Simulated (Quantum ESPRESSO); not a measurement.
# PbF2 (Fluorocronite): converging a phonon run

Wanted: convergence of the phonon frequencies of PbF2 (Fluorocronite).

Main program and level: Quantum ESPRESSO 7.5; DFT LDA, scalar-relativistic, plane waves, PseudoDojo norm-conserving pseudopotentials.

The database entry behind the starting cell differs from later determinations by our own check (0.1 to 0.3 % short, probably kX units), so it need not match the best structure at ambient conditions.

**1. The structure**

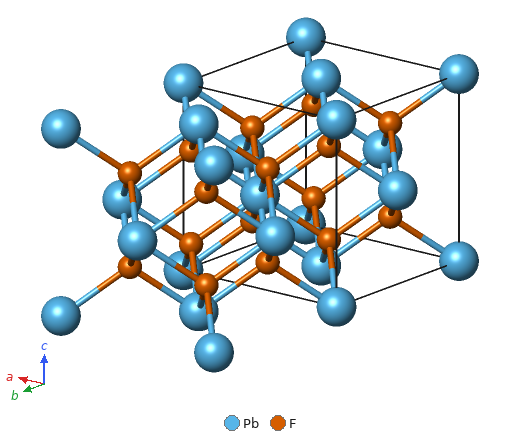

The cell as given, from a free direction (lead blue, fluorine orange). 1×2×1 cells are drawn. This picture shows the conventional cell, with its axes. Some periodic images of atoms are drawn too.

Coordinates:

```
CELL_PARAMETERS angstrom
-2.96366 0.00000 2.96366
0.00000 2.96366 2.96366
-2.96366 2.96366 0.00000
ATOMIC_POSITIONS crystal
Pb 0.00000 0.00000 0.00000
F 0.75000 0.75000 0.75000
F 0.25000 0.25000 0.25000
```

**2. A probe with smearing**

Before anything dear is run, a loose run with smearing shows whether this is a metal and how far the cell is from rest.

The input, probe.in:

```
&control
   calculation = 'scf'
   prefix = 'x'
   outdir = './tmp'
   pseudo_dir = './pseudo'
   tprnfor = .true.
   tstress = .true.
   verbosity = 'high'
/
&system
   ibrav = 2
   celldm(1) = 11.20101145
   nat = 3
   ntyp = 2
   ecutwfc = 84.0
   occupations = 'smearing'
   smearing = 'gaussian'
   degauss = 0.01
/
&electrons
   conv_thr = 1.0d-07
   mixing_beta = 0.7
   electron_maxstep = 100
/
ATOMIC_SPECIES
 Pb    207.2000  Pb.upf
 F      18.9984  F.upf
ATOMIC_POSITIONS crystal
 Pb     0.000000000   0.000000000   0.000000000
 F      0.750000000   0.750000000   0.750000000
 F      0.250000000   0.250000000   0.250000000
K_POINTS automatic
 6 6 6 0 0 0
```

The run is started by

```console
$ OMP_NUM_THREADS=1 mpirun -n 4 pw.x -nk 4 -in probe.in > probe.out
```

Output:

```text
[banners, grids, parts of the stress and lines that vanish by symmetry left out]
Program PWSCF v.7.5
     bravais-lattice index     =            2
     lattice parameter (alat)  =      11.2010  a.u.
[...]
kinetic-energy cutoff     =      84.0000  Ry
     charge density cutoff     =     336.0000  Ry
     scf convergence threshold =      1.0E-07
[...]
Exchange-correlation= SLA  PW   NOGX NOGC
                           (   1   4   0   0   0   0   0)
[...]
48 Sym. Ops., with inversion, found
[...]
(     0          1          0      )
                  (     0          0          1      )
[...]
(  0.0000000  1.0000000  0.0000000 )
                  (  0.0000000  0.0000000  1.0000000 )
[...]
(     1          0         -1      )
                  (     0          0         -1      )
[...]
(     0          1         -1      )
                  (     0          1          0      )
[...]
( -1.0000000  0.0000000  0.0000000 )
                  (  0.0000000  1.0000000  0.0000000 )
[...]
number of k points=    16  Gaussian smearing, width (Ry)=  0.0100
[...]
End of self-consistent calculation
[...]
the Fermi energy is     5.4909 ev
!    total energy              =    -238.99816736 Ry
[...]
convergence has been achieved in   8 iterations
[...]
atom    1 type  1   force =     0.00000000    0.00000000   -0.00000000
     atom    2 type  2   force =     0.00000000    0.00000000   -0.00000000
     atom    3 type  2   force =    -0.00000000   -0.00000000    0.00000000
[...]
Total force =     0.000000     Total SCF correction =     0.000000
[...]
total   stress  (Ry/bohr**3)                   (kbar)     P=      -45.40
[...]
XML data file, charge density, pseudopotentials, collected wavefunctions

   JOB DONE.
```

The job ended after 5.8 s (4 MPI ranks of Arm Neoverse V1, shared host; 23 s of CPU time).

Read from the output:

| Property | Result |
| --- | --- |
| volume per atom | 17.35 Å³ |
| pressure | -4.54 GPa |
| gap on the k-mesh | 4.286 eV |

A gap of 4.3 eV opens on this mesh, so the crystal is taken as an insulator; the start stands at -4.5 GPa.

**3. Relaxation**

The relaxation runs at a cutoff a fifth above that of the response, since stress converges more slowly with the basis than frequencies do. Forces and stress are brought to rest with tight thresholds.

The input, relax.in:

```
&control
   calculation = 'vc-relax'
   prefix = 'x'
   outdir = './tmp'
   pseudo_dir = './pseudo'
   tprnfor = .true.
   tstress = .true.
   forc_conv_thr = 2.0d-05
   etot_conv_thr = 1.0d-07
   nstep = 40
/
&system
   ibrav = 2
   celldm(1) = 11.20101145
   nat = 3
   ntyp = 2
   ecutwfc = 101
   occupations = 'fixed'
   nbnd = 16
/
&electrons
   conv_thr = 1.0d-11
   mixing_beta = 0.7
   electron_maxstep = 100
/
&ions
/
&cell
   press_conv_thr = 0.2
/
ATOMIC_SPECIES
 Pb    207.2000  Pb.upf
 F      18.9984  F.upf
ATOMIC_POSITIONS crystal
 Pb     0.000000000   0.000000000   0.000000000
 F      0.750000000   0.750000000   0.750000000
 F      0.250000000   0.250000000   0.250000000
K_POINTS automatic
 6 6 6 0 0 0
```

The run is started by

```console
$ OMP_NUM_THREADS=1 mpirun -n 4 pw.x -nk 4 -in relax.in > relax.out
```

Output:

```text
[banners, grids, parts of the stress and lines that vanish by symmetry left out]
[banner, memory and clock lines left out]
Program PWSCF v.7.5

[...]
kinetic-energy cutoff     =     101.0000  Ry
     charge density cutoff     =     404.0000  Ry
     scf convergence threshold =      1.0E-11
[...]
energy convergence thresh.=      1.0E-07
     force convergence thresh. =      2.0E-05
     press convergence thresh. =      2.0E-01
     Exchange-correlation= SLA  PW   NOGX NOGC
                           (   1   4   0   0   0   0   0)
[...]
48 Sym. Ops., with inversion, found
[...]
number of k points=    16
[...]
End of self-consistent calculation
[...]
highest occupied, lowest unoccupied level (ev):     4.7813    9.0676
!    total energy              =    -238.99821686 Ry
[...]
convergence has been achieved in  19 iterations
[...]
atom    1 type  1   force =     0.00000000    0.00000000    0.00000000
     atom    2 type  2   force =     0.00000000    0.00000000   -0.00000000
     atom    3 type  2   force =     0.00000000   -0.00000000    0.00000000
     Total force =     0.000000     Total SCF correction =     0.000000
[...]
total   stress  (Ry/bohr**3)                   (kbar)     P=      -45.37
[...]
number of bfgs steps    =   0
[...]
CELL_PARAMETERS (alat= 11.20101145)
[...]
ATOMIC_POSITIONS (crystal)
Pb               0.0000000000        0.0000000000        0.0000000000
F                0.7500000000        0.7500000000        0.7500000000
F                0.2500000000        0.2500000000        0.2500000000
[...]
New effective cutoffs (rho, wfc):  410.01  102.57
[...]
End of self-consistent calculation
[...]
highest occupied, lowest unoccupied level (ev):     5.1468    9.4340
!    total energy              =    -239.00027196 Ry
[...]
convergence has been achieved in   7 iterations
[...]
atom    1 type  1   force =    -0.00000000   -0.00000000   -0.00000000
     atom    2 type  2   force =     0.00000000   -0.00000000    0.00000000
     atom    3 type  2   force =     0.00000000    0.00000000    0.00000000
     Total force =     0.000000     Total SCF correction =     0.000000
[...]
total   stress  (Ry/bohr**3)                   (kbar)     P=      -29.21
[...]
number of bfgs steps    =   1
[...]
CELL_PARAMETERS (alat= 11.20101145)
[...]
ATOMIC_POSITIONS (crystal)
Pb               0.0000000000       -0.0000000000        0.0000000000
[...]
New effective cutoffs (rho, wfc):  419.74  105.01
[...]
End of self-consistent calculation
[...]
highest occupied, lowest unoccupied level (ev):     5.7238   10.0073
!    total energy              =    -239.00152456 Ry
[...]
convergence has been achieved in  10 iterations
[...]
atom    1 type  1   force =     0.00000000   -0.00000000    0.00000000
     atom    2 type  2   force =     0.00000000    0.00000000    0.00000000
     atom    3 type  2   force =    -0.00000000   -0.00000000   -0.00000000
     Total force =     0.000000     Total SCF correction =     0.000000
[...]
total   stress  (Ry/bohr**3)                   (kbar)     P=       -0.87
[...]
number of bfgs steps    =   2
[...]
CELL_PARAMETERS (alat= 11.20101145)
[...]
ATOMIC_POSITIONS (crystal)
[...]
New effective cutoffs (rho, wfc):  420.04  105.08
[...]
End of self-consistent calculation
[...]
highest occupied, lowest unoccupied level (ev):     5.7416   10.0249
!    total energy              =    -239.00152553 Ry
[...]
convergence has been achieved in   7 iterations
[...]
atom    1 type  1   force =    -0.00000000    0.00000000    0.00000000
     atom    2 type  2   force =    -0.00000000   -0.00000000   -0.00000000
     atom    3 type  2   force =     0.00000000    0.00000000    0.00000000
     Total force =     0.000000     Total SCF correction =     0.000000
[...]
total   stress  (Ry/bohr**3)                   (kbar)     P=        0.06
[...]
number of bfgs steps    =   3
[...]
small trust_radius: resetting bfgs history
[...]
CELL_PARAMETERS (alat= 11.20101145)
[...]
ATOMIC_POSITIONS (crystal)
[...]
New effective cutoffs (rho, wfc):  420.03  105.08
[...]
End of self-consistent calculation
[...]
highest occupied, lowest unoccupied level (ev):     5.7411   10.0244
!    total energy              =    -239.00152553 Ry
[...]
convergence has been achieved in   5 iterations
[...]
atom    1 type  1   force =     0.00000000    0.00000000    0.00000000
     atom    2 type  2   force =    -0.00000000   -0.00000000    0.00000000
     atom    3 type  2   force =     0.00000000    0.00000000   -0.00000000
     Total force =     0.000000     Total SCF correction =     0.000000
[...]
total   stress  (Ry/bohr**3)                   (kbar)     P=        0.03
[...]
bfgs converged in   5 scf cycles and   4 bfgs steps
[...]
End of BFGS Geometry Optimization
     Final enthalpy           =    -239.0015255339 Ry
     File ./tmp/x.bfgs deleted, as requested
[...]
CELL_PARAMETERS (alat= 11.20101145)
[...]
ATOMIC_POSITIONS (crystal)
[...]
F                0.7500000000        0.7500000000        0.7500000000
F                0.2500000000        0.2500000000        0.2500000000
[...]
Final scf calculation at the relaxed structure.
[...]
kinetic-energy cutoff     =     101.0000  Ry
     charge density cutoff     =     404.0000  Ry
     scf convergence threshold =      1.0E-13
[...]
press convergence thresh. =      2.0E-01
     Exchange-correlation= SLA  PW   NOGX NOGC
                           (   1   4   0   0   0   0   0)
[...]
48 Sym. Ops., with inversion, found
[...]
number of k points=    16
[...]
End of self-consistent calculation
[...]
highest occupied, lowest unoccupied level (ev):     5.7411   10.0244
!    total energy              =    -239.00151640 Ry
[...]
convergence has been achieved in  15 iterations
[...]
atom    1 type  1   force =     0.00000000    0.00000000   -0.00000000
     atom    2 type  2   force =     0.00000000   -0.00000000    0.00000000
     atom    3 type  2   force =     0.00000000    0.00000000    0.00000000
     Total force =     0.000000     Total SCF correction =     0.000000
[...]
total   stress  (Ry/bohr**3)                   (kbar)     P=       -0.00
[...]
XML data file, charge density, pseudopotentials, collected wavefunctions
```

Wall time 61 s (4 MPI ranks).

The steps of the relaxation:

```csv
step,energy less that of the first step (eV),largest force (eV/Å),pressure (GPa),volume (Å³)
1,0.0000,0.0000,-4.54,52.06
2,-0.0280,0.0000,-2.92,50.87
3,-0.0450,0.0000,-0.09,49.11
4,-0.0450,0.0000,0.01,49.06
5,-0.0450,0.0000,0.00,49.06
6,-0.0449,0.0000,0.00,49.06
```

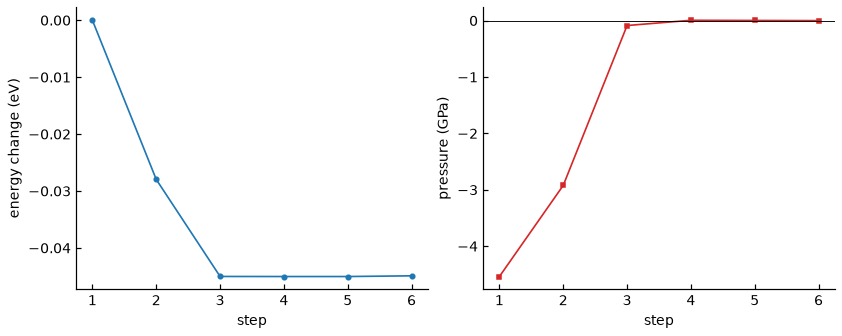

Energy and pressure along the relaxation.

```csv
"conventional cell, symmetrised",before,after,change
a (Å),5.927,5.811,-2.0 %
b (Å),5.927,5.811,-2.0 %
c (Å),5.927,5.811,-2.0 %
volume (Å³/atom),17.35,16.35,-5.8 %
```

Final coordinates:

```
Pb F
1.0
    -2.90553    0.00000    2.90553
     0.00000    2.90553    2.90553
    -2.90553    2.90553    0.00000
Pb F
1 2
Direct
  0.00000 0.00000 0.00000
  0.75000 0.75000 0.75000
  0.25000 0.25000 0.25000
```

The last row of the table of steps is pw.x's closing run on a basis chosen anew for the final cell, so its energy can jump.

Numbers from this step:

```
volume per atom   : 16.35 Å³
pressure          : 0 GPa
gap on the k-mesh : 4.283 eV
```

The volume changes by -5.8 % from the cell with which this run began.

**4. Ground state**

The response is built on this ground state, so it is converged far tighter than an energy would need. With a gap, occupations are fixed, which also allows the response to an electric field.

The input, scf.in:

```
&control
   calculation = 'scf'
   prefix = 'x'
   outdir = './tmp'
   pseudo_dir = './pseudo'
   tprnfor = .true.
   tstress = .true.
/
&system
   ibrav = 2
   celldm(1) = 10.98130646
   nat = 3
   ntyp = 2
   ecutwfc = 84.0
   occupations = 'fixed'
   nbnd = 16
/
&electrons
   conv_thr = 1.0d-12
   mixing_beta = 0.7
   electron_maxstep = 100
/
ATOMIC_SPECIES
 Pb    207.2000  Pb.upf
 F      18.9984  F.upf
ATOMIC_POSITIONS crystal
 Pb     0.000000000   0.000000000   0.000000000
 F      0.750000000   0.750000000   0.750000000
 F      0.250000000   0.250000000   0.250000000
K_POINTS automatic
 8 8 8 0 0 0
```

The run is started by

```console
$ OMP_NUM_THREADS=1 mpirun -n 4 pw.x -nk 4 -in scf.in > scf.out
```

Output:

```text
[banners, grids, parts of the stress and lines that vanish by symmetry left out]
[banner, memory and clock lines left out]
Program PWSCF v.7.5

[...]
kinetic-energy cutoff     =      84.0000  Ry
     charge density cutoff     =     336.0000  Ry
     scf convergence threshold =      1.0E-12
[...]
Exchange-correlation= SLA  PW   NOGX NOGC
                           (   1   4   0   0   0   0   0)
[...]
48 Sym. Ops., with inversion, found
[...]
number of k points=    29
[...]
End of self-consistent calculation
[...]
highest occupied, lowest unoccupied level (ev):     5.7715   10.0244
!    total energy              =    -239.00146687 Ry
[...]
convergence has been achieved in  14 iterations
[...]
atom    1 type  1   force =    -0.00000000   -0.00000000   -0.00000000
     atom    2 type  2   force =    -0.00000000    0.00000000    0.00000000
     atom    3 type  2   force =     0.00000000   -0.00000000    0.00000000
     Total force =     0.000000     Total SCF correction =     0.000000
[...]
total   stress  (Ry/bohr**3)                   (kbar)     P=       -0.06
[...]
XML data file, charge density, pseudopotentials, collected wavefunctions
```

Wall time 14 s (4 MPI ranks); 57 s of CPU time.

This step gave:

```
pressure          : -0.006000 GPa
gap on the k-mesh : 4.253 eV
```

The cell stands at -0.0060 GPa, close enough for phonons.

[end of part 1 of 4]

[Host names and launcher messages were left out of these logs when they were recorded.]

[Logs are printed without paths, hosts, clocks, repeated set-up lines and the standing remarks that a program may print on its own settings, such as how far it seeks lower states.]

[Hosts, paths, dates, database ids (printed as entryN), source tags and the programs' standing remarks are cut or masked in the printed files.]
